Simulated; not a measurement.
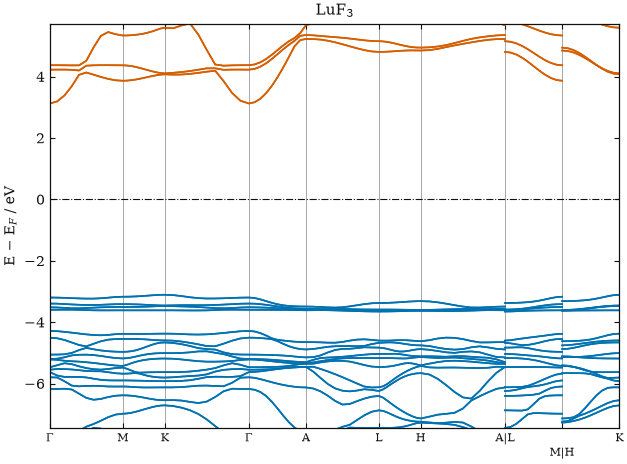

Band structure. Energies are counted from the Fermi level.

> What lattice type does the k path imply?

A hexagonal (primitive) lattice: the path Γ–M–K–Γ–A–L–H–A|L–M|H–K runs through the special points of its Brillouin zone.

This input was run:

```
crystal:
  lattice:
    - [3.8158859602, 0.0, 0.0]
    - [-1.9079429801, 3.3046541795, 0.0]
    - [0.0, 0.0, 4.2071869973]
  atoms:
    - { symbol: F, position: [0.3333333333, 0.6666666667, 0.60998933] }
    - { symbol: F, position: [0.6666666667, 0.3333333333, 0.39001067] }
    - { symbol: F, position: [0.0, 0.0, 0.0] }
    - { symbol: Lu, position: [0.0, 0.0, 0.5] }
basis:
  ecutwfc: 420
  ecutrho_ratio: 4
kpoints:
  mp_grid: { grid: [8, 8, 6] }
  band_path:
    path:
      - [[0.0, 0.0, 0.0], [0.5, 0.0, 0.0], [0.33333333, 0.33333333, 0.0], [0.0, 0.0, 0.0], [0.0, 0.0, 0.5], [0.5, 0.0, 0.5], [0.33333333, 0.33333333, 0.5], [0.0, 0.0, 0.5]]
      - [[0.5, 0.0, 0.5], [0.5, 0.0, 0.0]]
      - [[0.33333333, 0.33333333, 0.5], [0.33333333, 0.33333333, 0.0]]
    npoints: 10
hamiltonian:
  xc: pbesol
scf:
  occupations: { method: gaussian, width: 0.05 }
output:
  forces: true
  stress: true
  eigenvalues: true
  populations: true
  hubbard: { sites: [{ species: Lu, l: f }] }
  eigenstates:
    nscf_kmesh: { grid: [12, 12, 10] }
    de_dk: true
    e_range: [-2.5, 9.144057090493]
  write_density: true
  write_potential: true
  elf: true
  volumetric_format: npy
magnetization:
  noncollinear: true
  spin_orbit: true
```

Command:
```bash
dft run input.yaml --threads 8 --pin off --max-ram 15360MiB --backend cpu --events-out ev --progress --plain --runs-dir out
```

> Metal, semiconductor or insulator, and what is the gap?

The bands leave a gap. The gap along this path is 6.23 eV and indirect, from the valence-band top at K to the conduction-band bottom at Γ; the smallest direct gap is 6.32 eV, at Γ.

> How much do the top valence band and the lowest conduction band disperse along the path?

The top valence band spans 0.4 eV and the lowest conduction band 2.1 eV.

> What are the direct gaps at K, A and L?

The direct gaps are 7.18 eV at K, 8.72 eV at A and 8.18 eV at L.

Cost: the PBEsol single point with spin-orbit coupling behind this (4 atoms in its input) took 27 s (wall time) on 8 threads of Arm Neoverse V1, with a peak memory of 1 GiB. The host was shared, and the program was a development build.
